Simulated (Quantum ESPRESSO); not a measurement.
# ZnSe (Stilleite): phonons by level of theory, part 2 of 5

Aim: how far do the phonons of ZnSe (Stilleite) hang on the functional and the potentials?

Quantum ESPRESSO 7.5; DFT LDA, scalar-relativistic, plane waves, JTH PAW pseudopotentials.

So far. Step 2 (A probe with smearing): A gap of 1.0 eV opens on this mesh, so the crystal is taken as an insulator; the start stands at -2.4 GPa. Step 4 (Self-consistent run for the response): The cell stands at 0.036 GPa, close enough for phonons.

## 5. Zone-centre response

At q = 0 one unit cell holds all displacements; symmetry groups them into irreducible representations that are solved one by one. The response to a field gives ε∞ and the Born charges, which polar modes need.

Input file ph.in:

```
phonons
 &inputph
    prefix='x',
    outdir='./tmp',
    fildyn='g.dyn',
    tr2_ph=1.0d-18,
    epsil=.true.,
 /
0.000000000000 0.000000000000 0.000000000000
```

The run is started by

```sh
OMP_NUM_THREADS=1 mpirun -n 4 ph.x -nk 4 -in ph.in > ph.out
```

Log:

```text
[banners, grids, parts of the stress and lines that vanish by symmetry left out]
[banner, memory and clock lines left out]
Program PHONON v.7.5

     ./tmp/x.save/

     file Zn.upf: wavefunction(s)  0S 0P 0P 3D 0D renormalized
     file Se.upf: wavefunction(s)  0S 4P 0P renormalized

     IMPORTANT: XC functional enforced from input :
     Exchange-correlation= PW
                           (   1   4   0   0   0   0   0)
     Any further DFT definition will be discarded
     Please, verify this is what you really want

     G-vector sticks info

     Check: negative core charge=   -0.000006

     negative rho (up, down):  5.633E-04 0.000E+00
     Reading collected, re-writing distributed wavefunctions in ./tmp/

     Number and degeneracy of irreps per q-point
       N         xq(1)         xq(2)         xq(3)   N irreps
       1   0.000000000   0.000000000   0.000000000       2
        3   3

     Calculation of q =    0.0000000   0.0000000   0.0000000

     phonons

     bravais-lattice index     =            2
     lattice parameter (alat)  =      10.5184  a.u.
     unit-cell volume          =     290.9321 (a.u.)^3
     number of atoms/cell      =            2
     number of atomic types    =            2
     kinetic-energy cut-off    =      50.0000  Ry
     charge density cut-off    =     250.0000  Ry
     convergence threshold     =      1.0E-18
     beta                      =       0.7000
     number of iterations used =            4
     Exchange-correlation= PW
                           (   1   4   0   0   0   0   0)

     celldm(1)=   10.51842  celldm(2)=    0.00000  celldm(3)=    0.00000
     celldm(4)=    0.00000  celldm(5)=    0.00000  celldm(6)=    0.00000

     crystal axes: (cart. coord. in units of alat)
               a(1) = ( -0.5000  0.0000  0.5000 )
               a(2) = (  0.0000  0.5000  0.5000 )
               a(3) = ( -0.5000  0.5000  0.0000 )

     reciprocal axes: (cart. coord. in units 2 pi/alat)
               b(1) = ( -1.0000 -1.0000  1.0000 )
               b(2) = (  1.0000  1.0000  1.0000 )
               b(3) = ( -1.0000  1.0000 -1.0000 )

     Atoms inside the unit cell:

     Cartesian axes

     site n.  atom      mass           positions (alat units)
        1  Zn     65.3800   tau(    1) = (    0.00000    0.00000    0.00000  )
        2  Se     78.9710   tau(    2) = (   -0.25000    0.25000    0.25000  )

     Computing dynamical matrix for
                    q = (   0.0000000   0.0000000   0.0000000 )

     25 Sym.Ops. (with q -> -q+G )

     G cutoff =  700.6182  (  19579 G-vectors)     FFT grid: ( 40, 40, 40)
     G cutoff =  560.4945  (  13851 G-vectors)  smooth grid: ( 36, 36, 36)
     number of k points=    29
                       cart. coord. in units 2pi/alat
        k(    1) = (   0.0000000   0.0000000   0.0000000), wk =   0.0039062
        k(    2) = (  -0.1250000   0.1250000  -0.1250000), wk =   0.0312500
        k(    3) = (  -0.2500000   0.2500000  -0.2500000), wk =   0.0312500
        [... further k-points left out ...]

     PseudoPot. # 1 for Zn read from file:
     ./pseudo/Zn.upf
     Pseudo is Projector augmented-wave + core cor, Zval = 12.0
     Shape of augmentation charge: SINC**2
     Using radial grid of 1049 points,  6 beta functions with:
                l(1) =   0
                l(2) =   0
                l(3) =   1
                l(4) =   1
                l(5) =   2
                l(6) =   2
     Q(r) pseudized with 0 coefficients

     PseudoPot. # 2 for Se read from file:
     ./pseudo/Se.upf
     Pseudo is Projector augmented-wave + core cor, Zval =  6.0
     Shape of augmentation charge: BESSEL
     Using radial grid of 1059 points,  4 beta functions with:
                l(1) =   0
                l(2) =   0
                l(3) =   1
                l(4) =   1
     Q(r) pseudized with 0 coefficients

     Mode symmetry, T_d (-43m)  point group:

     Electric field:
     Dielectric constant
     Born effective charges as d Force / d E

     Atomic displacements:
     There are    2 irreducible representations

     Representation     1      3 modes -  To be done

     Representation     2      3 modes -  To be done

     Alpha used in Ewald sum =   2.5000

     negative rho (up, down):  5.633E-04 0.000E+00

     Electric Fields Calculation

      iter #   1   av.it.:   7.6
      thresh= 1.000E-02 alpha_mix =  0.700 |ddv_scf|^2 =  1.003E-07

      iter #   2   av.it.:  13.5
      thresh= 3.168E-05 alpha_mix =  0.700 |ddv_scf|^2 =  6.143E-09

      iter #   3   av.it.:  13.5
      thresh= 7.838E-06 alpha_mix =  0.700 |ddv_scf|^2 =  6.225E-11

      iter #   4   av.it.:  14.0
      thresh= 7.890E-07 alpha_mix =  0.700 |ddv_scf|^2 =  8.609E-13

      iter #   5   av.it.:  13.8
      thresh= 9.278E-08 alpha_mix =  0.700 |ddv_scf|^2 =  4.246E-14

      iter #   6   av.it.:  13.4
      thresh= 2.060E-08 alpha_mix =  0.700 |ddv_scf|^2 =  7.294E-17

      iter #   7   av.it.:  14.9
      thresh= 8.540E-10 alpha_mix =  0.700 |ddv_scf|^2 =  4.074E-18

      iter #   8   av.it.:  15.1
      thresh= 2.018E-10 alpha_mix =  0.700 |ddv_scf|^2 =  1.143E-20

     End of electric fields calculation

          Dielectric constant in cartesian axis

          (       8.143581121       0.000000000       0.000000000 )
          (       0.000000000       8.143581121      -0.000000000 )
          (       0.000000000      -0.000000000       8.143581121 )

          Effective charges (d Force / dE) in cartesian axis without acoustic sum rule applied (asr)

           atom    1  Zn    Mean Z*:        1.98689
      Ex  (        1.98689       -0.00000        0.00000 )
      Ey  (        0.00000        1.98689        0.00000 )
      Ez  (        0.00000        0.00000        1.98689 )
           atom    2  Se    Mean Z*:       -2.03501
      Ex  (       -2.03501       -0.00000       -0.00000 )
      Ey  (       -0.00000       -2.03501       -0.00000 )
      Ez  (        0.00000        0.00000       -2.03501 )

          Effective charges Sum: Mean:       -0.04812
             -0.04812       -0.00000        0.00000
             -0.00000       -0.04812        0.00000
              0.00000       -0.00000       -0.04812

          Effective charges (d Force / dE) in cartesian axis with asr applied:
           atom    1  Zn    Mean Z*:        2.01095
      E*x (        2.01095        0.00000        0.00000 )
      E*y (        0.00000        2.01095        0.00000 )
      E*z (        0.00000       -0.00000        2.01095 )
           atom    2  Se    Mean Z*:       -2.01095
      E*x (       -2.01095       -0.00000       -0.00000 )
      E*y (       -0.00000       -2.01095       -0.00000 )
      E*z (        0.00000        0.00000       -2.01095 )

     Representation #   1 modes #   1   2   3

     Self-consistent Calculation

      iter #   1   av.it.:   7.1
      thresh= 1.000E-02 alpha_mix =  0.700 |ddv_scf|^2 =  7.272E-08

      iter #   2   av.it.:  13.8
      thresh= 2.697E-05 alpha_mix =  0.700 |ddv_scf|^2 =  3.209E-09

      iter #   3   av.it.:  13.7
      thresh= 5.665E-06 alpha_mix =  0.700 |ddv_scf|^2 =  1.368E-10

      iter #   4   av.it.:  13.8
      thresh= 1.170E-06 alpha_mix =  0.700 |ddv_scf|^2 =  7.748E-13

      iter #   5   av.it.:  14.1
      thresh= 8.802E-08 alpha_mix =  0.700 |ddv_scf|^2 =  1.802E-14

      iter #   6   av.it.:  14.2
      thresh= 1.342E-08 alpha_mix =  0.700 |ddv_scf|^2 =  3.114E-16

[...]
End of self-consistent calculation

     Convergence has been achieved

     Representation #   2 modes #   4   5   6

     Self-consistent Calculation

[...]
iter #   2   av.it.:  14.3
      thresh= 1.395E-04 alpha_mix =  0.700 |ddv_scf|^2 =  2.651E-08

      iter #   3   av.it.:  14.1
      thresh= 1.628E-05 alpha_mix =  0.700 |ddv_scf|^2 =  6.706E-10

      iter #   4   av.it.:  14.2
      thresh= 2.590E-06 alpha_mix =  0.700 |ddv_scf|^2 =  3.414E-11

      iter #   5   av.it.:  14.3
      thresh= 5.843E-07 alpha_mix =  0.700 |ddv_scf|^2 =  2.733E-13

      iter #   6   av.it.:  14.9
      thresh= 5.228E-08 alpha_mix =  0.700 |ddv_scf|^2 =  2.460E-15

      iter #   7   av.it.:  14.4
      thresh= 4.960E-09 alpha_mix =  0.700 |ddv_scf|^2 =  1.202E-16

      iter #   8   av.it.:  14.4
      thresh= 1.096E-09 alpha_mix =  0.700 |ddv_scf|^2 =  5.229E-19

     End of self-consistent calculation

     Convergence has been achieved

     Number of q in the star =    1
     List of q in the star:
          1   0.000000000   0.000000000   0.000000000

          Dielectric constant in cartesian axis

          (       8.143581121       0.000000000       0.000000000 )
          (       0.000000000       8.143581121      -0.000000000 )
          (       0.000000000      -0.000000000       8.143581121 )

          Effective charges (d Force / dE) in cartesian axis without acoustic sum rule applied (asr)

           atom    1  Zn    Mean Z*:        1.98689
      Ex  (        1.98689       -0.00000        0.00000 )
      Ey  (        0.00000        1.98689        0.00000 )
      Ez  (        0.00000        0.00000        1.98689 )
           atom    2  Se    Mean Z*:       -2.03501
      Ex  (       -2.03501       -0.00000       -0.00000 )
      Ey  (       -0.00000       -2.03501       -0.00000 )
      Ez  (        0.00000        0.00000       -2.03501 )

          Effective charges Sum: Mean:       -0.04812
             -0.04812       -0.00000        0.00000
             -0.00000       -0.04812        0.00000
              0.00000       -0.00000       -0.04812

          Effective charges (d Force / dE) in cartesian axis with asr applied:
           atom    1  Zn    Mean Z*:        2.01095
      E*x (        2.01095        0.00000        0.00000 )
      E*y (        0.00000        2.01095        0.00000 )
      E*z (        0.00000       -0.00000        2.01095 )
           atom    2  Se    Mean Z*:       -2.01095
      E*x (       -2.01095       -0.00000       -0.00000 )
      E*y (       -0.00000       -2.01095       -0.00000 )
      E*z (        0.00000        0.00000       -2.01095 )

     Diagonalizing the dynamical matrix

     q = (    0.000000000   0.000000000   0.000000000 )

 **************************************************************************
     freq (    1) =       0.126150 [THz] =       4.207901 [cm-1]
     freq (    2) =       0.126150 [THz] =       4.207901 [cm-1]
     freq (    3) =       0.126150 [THz] =       4.207901 [cm-1]
     freq (    4) =       6.571971 [THz] =     219.217343 [cm-1]
     freq (    5) =       6.571971 [THz] =     219.217343 [cm-1]
     freq (    6) =       6.571971 [THz] =     219.217343 [cm-1]
 **************************************************************************

     Mode symmetry, T_d (-43m)  point group:

     freq (   1-   3) =          4.2  [cm-1]   --> T_2  G_15 P_4   I+R
     freq (   4-   6) =        219.2  [cm-1]   --> T_2  G_15 P_4   I+R
```

It took 64 s on 4 MPI ranks of Intel Xeon at 2.60GHz (Ice Lake), shared host.

This step gave:

- miss of the charge sum rule: 0.04812 e
- largest acoustic frequency at the zone centre before the sum rule: 4.21 cm⁻¹
- highest optical zone-centre mode (no LO-TO term): 219.2 cm⁻¹
- lowest optical zone-centre mode: 219.2 cm⁻¹
- mean high-frequency dielectric constant: 8.144
- largest Born charge in size (third of the trace): 2.035 e

Born charge (rows field, columns displacement), before the sum rule (e), principal values of the symmetric part by kind of site:

| atom | atoms with these values | low | middle | high | mean |
| --- | --- | --- | --- | --- | --- |
| Zn1 | 1 | 1.99 | 1.99 | 1.99 | 1.99 |
| Se2 | 1 | -2.04 | -2.04 | -2.04 | -2.04 |

In full for Se2:

```
-2.04  0.00  0.00
 0.00 -2.04  0.00
 0.00  0.00 -2.04
```

High-frequency dielectric tensor:

```
8.14 0.00 0.00
0.00 8.14 0.00
0.00 0.00 8.14
```

The acoustic modes at Γ come out as far as 4.2 cm⁻¹ from zero, where they should vanish, a small numerical error; the Born charges miss their sum rule by 0.048 e, which is fair.

## 6. Zone-centre analysis

A rigid shift of the crystal must cost nothing, but grids and finite bases break this; the acoustic sum rule is imposed before the matrix is diagonalised again. With Born charges the intensities follow, and the static dielectric tensor.

Input file dynmat.in:

```
 &input
    fildyn='g.dyn',
    asr='simple',
    fileig='dynmat.eig',
    lperm=.true.,
 /
```

The run is started by

```sh
dynmat.x -in dynmat.in > dynmat.out
```

Log:

```text
[banner, memory and clock lines left out]
Program DYNMAT v.7.5

     Reading Dynamical Matrix from file g.dyn
     ...Force constants read
     ...epsilon and Z* read
     A direction for q was not specified:TO-LO splitting will be absent

     Polarizability (A^3 units)
     multiply by 0.295754 for Clausius-Mossotti correction
        24.507623    0.000000    0.000000
         0.000000   24.507623   -0.000000
         0.000000   -0.000000   24.507623

     IR activities are in (D/A)^2/amu units

# mode   [cm-1]    [THz]      IR
    1     -0.00   -0.0000    0.0000
    2      0.00    0.0000    0.0000
    3      0.00    0.0000    0.0000
    4    219.17    6.5705    2.6084
    5    219.17    6.5705    2.6084
    6    219.17    6.5705    2.6084

Electronic dielectric permittivity tensor (relative, adimensional)
         8.143581    0.000000    0.000000
         0.000000    8.143581   -0.000000
         0.000000   -0.000000    8.143581

 ... with zone-center polar mode contributions
        10.830029   -0.000000    0.000000
        -0.000000   10.830029   -0.000000
         0.000000   -0.000000   10.830029
```

Elapsed: 0.61 s, on 1 thread.

Numbers from this step:

| Quantity | Value |
| --- | --- |
| mean static dielectric constant | 10.83 |

Unit eigenvectors of the mass-weighted matrix after the sum rule; no LO-TO term. Modes at Γ, with each element's share of the kinetic energy:

```csv
mode,frequency (cm⁻¹),symmetry,Zn %,Se %
1,0.0,acoustic,45,55
2,0.0,acoustic,45,55
3,0.0,acoustic,45,55
4,219.2,T2,55,45
5,219.2,T2,55,45
6,219.2,T2,55,45
```

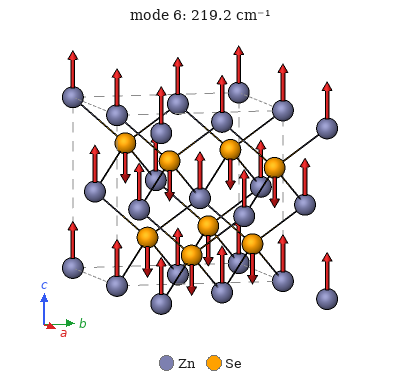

Displacement patterns of mode 6 at Γ; arrows are exaggerated. Bonds to atoms that aren't drawn are left out. 2×1×1 conventional cells are drawn. Some periodic images of atoms are drawn too.

Degenerate modes summed, no LO-TO term. Infrared lines, with heights relative to the strongest:

```
position (cm⁻¹)  lines merged  label  IR intensity, relative
            219             3     T2                     100
```

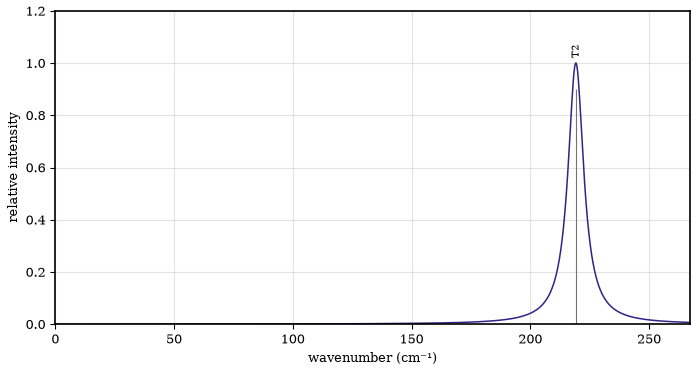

The infrared spectrum, broadened with Lorentzians of width 8 cm⁻¹; bars mark the lines.

Static dielectric tensor (ions relaxed, fixed cell):

```
10.83  0.00  0.00
 0.00 10.83  0.00
 0.00  0.00 10.83
```

The rule moves no optical mode by more than 0.1 cm⁻¹.

## 7. The LO-TO splitting (1 0 0)

A longitudinal polar mode sets up a macroscopic field that stiffens it; the term hangs on the direction from which q goes to zero.

Input file dynmat.in:

```
 &input
    fildyn='g.dyn',
    asr='simple',
    fileig='dynmat.eig',
    q(1)=1.0,
    q(2)=0.0,
    q(3)=0.0,
 /
```

The run is started by

```sh
dynmat.x -in dynmat.in > dynmat.out
```

Log:

```text
[banner, memory and clock lines left out]
Program DYNMAT v.7.5

     Reading Dynamical Matrix from file g.dyn
     ...Force constants read
     ...epsilon and Z* read

     Polarizability (A^3 units)
     multiply by 0.295754 for Clausius-Mossotti correction
        24.507623    0.000000    0.000000
         0.000000   24.507623   -0.000000
         0.000000   -0.000000   24.507623

     IR activities are in (D/A)^2/amu units

# mode   [cm-1]    [THz]      IR
    1      0.00    0.0000    0.0000
    2      0.00    0.0000    0.0000
    3      0.00    0.0000    0.0000
    4    219.17    6.5705    2.6084
    5    219.17    6.5705    2.6084
    6    252.75    7.5772    2.6084
```

The job ended after 0.59 s (1 thread).

This step gave:

- highest mode moved by the LO-TO term: 252.8 cm⁻¹

Zone-centre frequencies as printed; negative means imaginary. Modes:

| mode | frequency (cm⁻¹) |
| --- | --- |
| 1 | 0 |
| 2 | 0 |
| 3 | 0 |
| 4 | 219.2 |
| 5 | 219.2 |
| 6 | 252.8 |

The field moves one mode, from 219 to 253 cm⁻¹; the others stay.

## 8. Relaxation, PBE, JTH PAW

Each level has its own equilibrium cell, and frequencies belong to that cell.

The potential files change with the level, under the same file names as before.

This step: DFT PBE, scalar-relativistic, plane waves, JTH PAW pseudopotentials (Quantum ESPRESSO 7.5).

Input file relax.in:

```
 &control
    calculation='vc-relax',
    prefix='x',
    outdir='./tmp',
    pseudo_dir='./pseudo',
    tprnfor=.true.,
    tstress=.true.,
    forc_conv_thr=2.0d-05,
    etot_conv_thr=1.0d-07,
    nstep=40,
 /
 &system
    ibrav=2,
    celldm(1)=10.51842125,
    nat=2,
    ntyp=2,
    ecutwfc=60,
    ecutrho=300.0,
    occupations='fixed',
    nbnd=11,
 /
 &electrons
    conv_thr=1.0d-11,
    mixing_beta=0.7,
    electron_maxstep=100,
 /
 &ions
 /
 &cell
    press_conv_thr=0.2,
 /
ATOMIC_SPECIES
 Zn     65.3800  Zn.upf
 Se     78.9710  Se.upf
ATOMIC_POSITIONS crystal
 Zn     0.000000000   0.000000000   0.000000000
 Se     0.250000000   0.250000000   0.250000000
K_POINTS automatic
 8 8 8 0 0 0
```

The run is started by

```sh
OMP_NUM_THREADS=1 mpirun -n 4 pw.x -nk 4 -in relax.in > relax.out
```

Log:

```text
[banners, grids, parts of the stress and lines that vanish by symmetry left out]
[banner, memory and clock lines left out]
Program PWSCF v.7.5

[...]
kinetic-energy cutoff     =      60.0000  Ry
     charge density cutoff     =     300.0000  Ry
     scf convergence threshold =      1.0E-11
[...]
energy convergence thresh.=      1.0E-07
     force convergence thresh. =      2.0E-05
     press convergence thresh. =      2.0E-01
     Exchange-correlation= SLA PW PBX PBC
                           (   1   4   3   4   0   0   0)
[...]
24 Sym. Ops. (no inversion) found
[...]
number of k points=    29
[...]
End of self-consistent calculation
[...]
highest occupied, lowest unoccupied level (ev):     6.8029    8.3136
!    total energy              =    -433.26257418 Ry
[...]
convergence has been achieved in  11 iterations
[...]
24 Sym. Ops. (no inversion) found
[...]
number of k points=    29
[...]
c_bands:  1 eigenvalues not converged
     c_bands:  1 eigenvalues not converged
     c_bands:  1 eigenvalues not converged
     c_bands:  1 eigenvalues not converged
     c_bands:  1 eigenvalues not converged
     c_bands:  1 eigenvalues not converged
     c_bands:  1 eigenvalues not converged
[...]
End of self-consistent calculation
[...]
highest occupied, lowest unoccupied level (ev):     5.6190    6.7662
!    total energy              =    -433.26796202 Ry
[...]
convergence has been achieved in  13 iterations
[...]
atom    1 type  1   force =     0.00000000   -0.00000000    0.00000000
     atom    2 type  2   force =     0.00000000    0.00000000    0.00000000
     Total force =     0.000000     Total SCF correction =     0.000000
[...]
total   stress  (Ry/bohr**3)                   (kbar)     P=        0.00
[...]
XML data file, charge density, pseudopotentials, collected wavefunctions
```

The job ended after 82 s (4 MPI ranks).

Relaxation path:

```
step  energy less that of the first step (eV)  largest force (eV/Å)  pressure (GPa)  volume (Å³)
   1                                   0.0000                0.0000            6.26        43.11
   2                                  -0.0432                0.0000            3.76        44.50
   3                                  -0.0680                0.0000            1.40        46.07
   4                                  -0.0727                0.0000            0.14        47.05
   5                                  -0.0727                0.0000            0.01        47.16
   6                                  -0.0727                0.0000            0.00        47.17
   7                                  -0.0733                0.0000            0.00        47.17
```

| conventional cell, symmetrised | before | after | change |
| --- | --- | --- | --- |
| a (Å) | 5.566 | 5.735 | +3.0 % |
| b (Å) | 5.566 | 5.735 | +3.0 % |
| c (Å) | 5.566 | 5.735 | +3.0 % |
| volume (Å³/atom) | 21.56 | 23.58 | +9.4 % |

The relaxed structure:

```cif
data_structure
_symmetry_space_group_name_H-M 'P 1'
_symmetry_Int_Tables_number 1
_cell_length_a 4.0556
_cell_length_b 4.0556
_cell_length_c 4.0556
_cell_angle_alpha 60.000
_cell_angle_beta 60.000
_cell_angle_gamma 60.000
_cell_volume 47.17
loop_
_atom_site_label
_atom_site_type_symbol
_atom_site_fract_x
_atom_site_fract_y
_atom_site_fract_z
_atom_site_occupancy
Zn1 Zn 0.00000 0.00000 0.00000 1
Se2 Se 0.25000 0.25000 0.25000 1
```

Read from the output:

```yaml
volume_per_atom: 23.58 Å³
pressure: 0 GPa
gap_on_the_k_mesh: 1.147 eV
```

The volume changes by +9.4 % from the cell with which this run began.

(Continued in part 3 of 5.)

[Host names and launcher messages were left out of these logs when they were recorded.]

[Logs are printed without paths, hosts, clocks, repeated set-up lines and the standing remarks that a program may print on its own settings, such as how far it seeks lower states.]

[Hosts, paths, dates, database ids (printed as entryN), source tags and the programs' standing remarks are cut or masked in the printed files.]
